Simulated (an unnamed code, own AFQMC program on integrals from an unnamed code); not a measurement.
# SiH2O (triplet): quantum Monte Carlo beside coupled cluster at angle O2–Si1–H3 = 137.7°, cc-pVDZ, part 2 of 2

unnamed code, Gaussian basis, and an in-house AFQMC program on its integrals; all values are calculated; cc-pVDZ, frozen cores.

## 9. CCSDT(Q) on UHF

Input file in.yaml:

```yaml
crystal:
  periodic: [false, false, false]
  atoms:
    - {symbol: Si, position_ang: [0.024541, 0.023144, 0.595011]}
    - {symbol: O, position_ang: [-0.094742, -0.095362, -1.050482]}
    - {symbol: H, position_ang: [0.095657, 1.107572, 1.624952]}
    - {symbol: H, position_ang: [0.724414, -0.238729, -1.529808]}
basis:
  gaussian: {orbitals: cc-pVDZ}
magnetization: {spin_polarized: true, initial_magnetization: 2}
correlation: {method: ccsdt_q, electrons: outside_noble_gas}
```

Started as:

```console
$ dft run in.yaml --threads 1 --pin off --events-out ev --progress --plain --max-ram 1382MiB
```

Output (excerpt; [...] marks lines left out):

```text
Functional definition: HF
  name "HF"
  cite "Fock, Z. Phys. 61, 126 (1930) doi:10.1007/BF01340294"
  parent pbe
[...]
750 factors; integrals over basis functions are off by at most 2.1e-7 eV
[...]
mean field -9929.39022016 eV, -364.8983602086 hartree, gradient 2.8e-6 eV, S^2 2.005436; 1 other end points of the search recorded, 0 dependent functions left out
determinant -9929.39022016 eV, -364.8983602086 hartree, with singles and doubles -9936.86842509 eV, -365.1731791708 hartree
determinant -9926.28142892 eV, -364.7841142375 hartree, with singles and doubles -9934.00890149 eV, -365.0680936168 hartree
6 core orbitals not correlated: weight in the atoms' cores, before any rotation towards them, 1.000 or more for the frozen orbitals, at most 0.000 for the correlated occupied ones
reference -9929.39022016 eV, -364.8983602086 hartree; 7, 5 occupied and 29, 31 virtual orbitals, 750 factors
second order -6.95712938 eV of doubles, -0.00000000 eV of singles
cycle   1  -7.19039677 eV  change   -2.3e-1 eV  update   8.0e-2
[...]
cycle  18  -7.66825616 eV  change    4.3e-7 eV  update   9.0e-7
perturbative correction -0.01991333 eV, -0.0007318014 hartree
Total energy: -9937.07838965 eV, -365.1808952260 hartree
```

Run time: 32 s. Hardware: 1 thread of Arm Neoverse V2, shared host; peak memory 0.35 GiB.

From the report: ⟨S²⟩ of the determinant 2.005 (pure triplet: 2.00); correlation -7.6882 eV; T1 0.019; largest double amplitude 0.03.

## 10. Phaseless AFQMC, CISD trial on UHF

It reads the integrals that the CCSD(T) run on this determinant wrote.

Started as:

```console
$ afqmc ham --method phaseless --trial cisd --walkers 60 --populations 1 --least-time 40 --time-step 0.005 --steps-per-block 50 --equilibration-blocks 28 --max-blocks 300 --target-error 0.00042 --factor-cut 1e-05 --start spin_pure --seed 21 --release-times 0.24,0.51,0.99,1.62,2.4 --release-step 0.03 --release-every 4 --taylor-order 6
```

Output:

```text
orbitals 36  electrons 7 5  factors 270 of 399
reference energy -364.89835697 Eh
CCSD correlation -0.27483842 Eh in 13 cycles, weight of the determinant in the CISD state 0.8999
energy of the start -365.173041 Eh
 block  time / (1/Eh)  mean weight  energy / Eh
     1     0.250  1.0016  -365.171523
     2     0.500  1.0009  -365.174072
     3     0.750  0.9998  -365.174684
     4     1.000  0.9987  -365.181568
     5     1.250  0.9992  -365.183677
     6     1.500  1.0000  -365.180509
     7     1.750  0.9982  -365.179350
     8     2.000  0.9977  -365.174979
     9     2.250  1.0000  -365.178031
    10     2.500  1.0003  -365.181599
    17     4.250  0.9973  -365.184877
    25     6.250  0.9984  -365.175484
    33     8.250  1.0006  -365.183686
    41    10.250  0.9981  -365.176329
    49    12.250  0.9959  -365.193596
    57    14.250  0.9992  -365.177160
    65    16.250  0.9989  -365.181165
    73    18.250  1.0009  -365.179063
    81    20.250  1.0005  -365.182792
    89    22.250  0.9975  -365.178804
    97    24.250  0.9995  -365.176194
   105    26.250  0.9982  -365.183137
   113    28.250  1.0004  -365.186104
   121    30.250  0.9970  -365.180358
   129    32.250  1.0018  -365.177037
   137    34.250  1.0005  -365.188733
   145    36.250  1.0003  -365.171468
   153    38.250  0.9998  -365.173537
   161    40.250  0.9989  -365.175453
   169    42.250  0.9981  -365.179856
   177    44.250  0.9998  -365.173460
   185    46.250  1.0011  -365.180477
   193    48.250  1.0009  -365.180294
   201    50.250  0.9994  -365.179577
   209    52.250  1.0033  -365.181404
   217    54.250  0.9994  -365.180579
   225    56.250  0.9996  -365.178799
   233    58.250  0.9999  -365.186313
   241    60.250  1.0008  -365.185273
   249    62.250  0.9991  -365.179451
   257    64.250  1.0009  -365.191031
   265    66.250  1.0009  -365.180936
   273    68.250  0.9998  -365.185026
   281    70.250  1.0002  -365.188497
   289    72.250  1.0009  -365.176785
   297    74.250  0.9955  -365.183234
   305    76.250  0.9997  -365.189789
   313    78.250  1.0000  -365.176017
   321    80.250  0.9997  -365.174726
blocks merged  error / Eh  count
     1  0.000305  300
     2  0.000356  150
     4  0.000405  75
     8  0.000473  37
    16  0.000556  18
    32  0.000465  9
released: time / (1/Eh)  energy / Eh  error  mean overlap
  0.24  -365.181169  0.000463  1.0021
  0.51  -365.181712  0.000476  0.9924
  0.99  -365.181474  0.000504  0.9805
  1.62  -365.180503  0.000523  0.9857
  2.40  -365.181748  0.000900  0.9730
energy -365.180684 +/- 0.000556 Eh
```

Hardware: 1 thread of Arm Neoverse V2, shared host.

Energy -9937.0726 ± 0.0151 eV. Caveats: constraint bias not in the error.

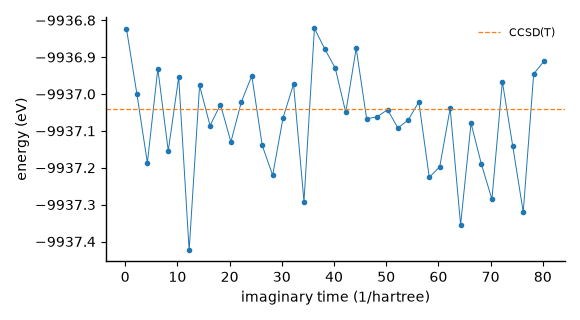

Block energies along the walk.

## 11. Phaseless AFQMC, single-determinant trial on UHF

It reads the integrals that the CCSD(T) run on this determinant wrote.

Started as:

```console
$ afqmc ham --method phaseless --trial hf --walkers 120 --populations 1 --least-time 40 --time-step 0.005 --steps-per-block 20 --equilibration-blocks 112 --max-blocks 600 --target-error 0.00126 --factor-cut 1e-05 --start spin_pure --seed 1774 --taylor-order 6
```

Output:

```text
orbitals 36  electrons 7 5  factors 270 of 399
reference energy -364.89835697 Eh
CCSD correlation -0.27483842 Eh in 13 cycles, weight of the determinant in the CISD state 0.8999
energy of the start -364.898448 Eh
 block  time / (1/Eh)  mean weight  energy / Eh
     1     0.100  0.9999  -364.978859
     2     0.200  1.0045  -365.022872
     3     0.300  1.0025  -365.072559
     4     0.400  1.0015  -365.084736
     5     0.500  1.0031  -365.108000
     6     0.600  1.0027  -365.126141
     7     0.700  1.0014  -365.144567
     8     0.800  0.9999  -365.127033
     9     0.900  0.9999  -365.144023
    10     1.000  1.0004  -365.143301
    18     1.800  0.9980  -365.201515
    35     3.500  1.0014  -365.203022
    52     5.200  1.0015  -365.171576
    69     6.900  1.0014  -365.141019
    86     8.600  1.0001  -365.200696
   103    10.300  0.9997  -365.213258
   120    12.000  0.9987  -365.144868
   137    13.700  1.0015  -365.187450
   154    15.400  0.9998  -365.189204
   171    17.100  0.9988  -365.187136
   188    18.800  0.9986  -365.205864
   205    20.500  1.0008  -365.196966
   222    22.200  1.0000  -365.173408
   239    23.900  0.9977  -365.199600
   256    25.600  0.9987  -365.179398
   273    27.300  0.9997  -365.210697
   290    29.000  0.9958  -365.157480
   307    30.700  1.0001  -365.204780
   324    32.400  0.9979  -365.222514
   341    34.100  1.0008  -365.199564
   358    35.800  1.0020  -365.219104
   375    37.500  1.0007  -365.227442
   392    39.200  0.9999  -365.137453
   409    40.900  0.9989  -365.193890
   426    42.600  1.0007  -365.199547
   443    44.300  0.9997  -365.167944
   460    46.000  1.0007  -365.149921
   477    47.700  0.9983  -365.153652
   494    49.400  0.9999  -365.165777
   511    51.100  1.0002  -365.168898
   528    52.800  1.0023  -365.182933
   545    54.500  0.9982  -365.143763
   562    56.200  1.0015  -365.176874
   579    57.900  1.0006  -365.175896
   596    59.600  1.0003  -365.186762
   613    61.300  1.0003  -365.199990
   630    63.000  1.0009  -365.185145
   647    64.700  0.9977  -365.186104
   664    66.400  1.0000  -365.214088
   681    68.100  1.0000  -365.173310
   698    69.800  1.0018  -365.197166
blocks merged  error / Eh  count
     1  0.000985  600
     2  0.001270  300
     4  0.001572  150
     8  0.001886  75
    16  0.002334  37
    32  0.002900  18
    64  0.003569  9
energy -365.184410 +/- 0.002900 Eh
```

Energy -9937.1740 ± 0.0789 eV. The run doesn't count as converged. Caveats: constraint bias not in the error; halves of the run differ; error above the target. The error still grows with block length (0.0635 to 0.0971 eV), so the bar may be too small.

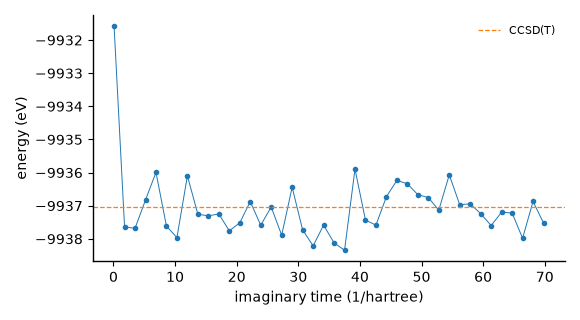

Block energies along the walk.

## 12. Free-projection AFQMC, CISD trial on UHF

It reads the integrals that the CCSD(T) run on this determinant wrote.

Started as:

```console
$ afqmc ham --method free --trial cisd --walkers 60 --time-step 0.03 --max-blocks 80 --target-error 0.00042 --factor-cut 1e-05 --seed 6503 --times 0,0.21,0.42,0.81,1.2,1.8,2.4,3 --taylor-order 8
```

Output:

```text
orbitals 36  electrons 7 5  factors 270 of 399
reference energy -364.89835697 Eh
CCSD correlation -0.27483842 Eh in 13 cycles, weight of the determinant in the CISD state 0.8999
repeat  energy at the last time / Eh  error
    10  -365.179192  0.001834
    20  -365.179762  0.001355
    30  -365.180528  0.001052
    40  -365.181502  0.001002
    50  -365.180926  0.000904
    60  -365.181289  0.000843
    70  -365.180808  0.000747
    80  -365.180794  0.000686
time / (1/Eh)  energy / Eh  error  mean overlap
  0.00  -365.173283  0.000265  1.1115
  0.21  -365.177042  0.000271  1.1123
  0.42  -365.178691  0.000321  1.1099
  0.81  -365.180041  0.000319  1.1134
  1.20  -365.180528  0.000366  1.1223
  1.80  -365.180126  0.000367  1.1207
  2.40  -365.180344  0.000552  1.1362
  3.00  -365.180794  0.000686  1.1454
energy -365.180794 +/- 0.000686 Eh
```

Energy -9937.0756 ± 0.0187 eV. Caveats: remainder of the start not in the error; error above the target.

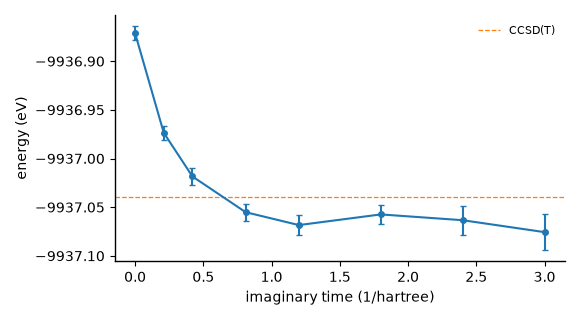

Energy against projection time, with error bars.

## 13. All levels side by side

On the UHF determinant, counted from CCSDT(Q) (a yardstick, not exact):

```
                                                   level  energy (eV)  from CCSDT(Q) (kcal/mol)  statistical error (kcal/mol)
                                                      HF   -9929.3901                   +177.30                                       
                                                     MP2   -9936.3472                    +16.86                                       
                                                    CCSD   -9936.8689                     +4.83                                       
                                                 CCSD(T)   -9937.0395                     +0.90                                       
                                                CCSDT(Q)   -9937.0784                      0.00                                       
     Phaseless AFQMC, CISD trial, step 0.005, 60 walkers   -9937.0726                     +0.13                          0.35
Free-projection AFQMC, CISD trial, step 0.03, 60 walkers   -9937.0756                     +0.06                          0.43
```

The functionals' totals stand on their own zeros and serve differences with other points: PBE -9948.472 eV; r2SCAN -9953.122 eV; PBE0 -9949.253 eV; B3LYP -9955.225 eV; wB97M-V -9953.268 eV; B2PLYP -9949.483 eV.

## 14. Summary of results

This closing draws on all 2 parts.

| quantity | value |
| --- | --- |
| CCSD(T) on UHF from CCSDT(Q) | +0.90 kcal/mol |
| Phaseless AFQMC, CISD trial on UHF from CCSDT(Q) | +0.13 ± 0.35 kcal/mol |
| Free-projection AFQMC, CISD trial on UHF from CCSDT(Q) | +0.06 ± 0.43 kcal/mol |

What this shows: On UHF the phaseless walk with the CISD trial lies +0.13 kcal/mol from CCSDT(Q), within three error bars. Free projection has no constraint; at the last time it gives +0.06 ± 0.43 kcal/mol, and from a start that isn't spin pure other spins can mix in. Error bars are statistical and leave out the constraint, the time step and what remains of the start.
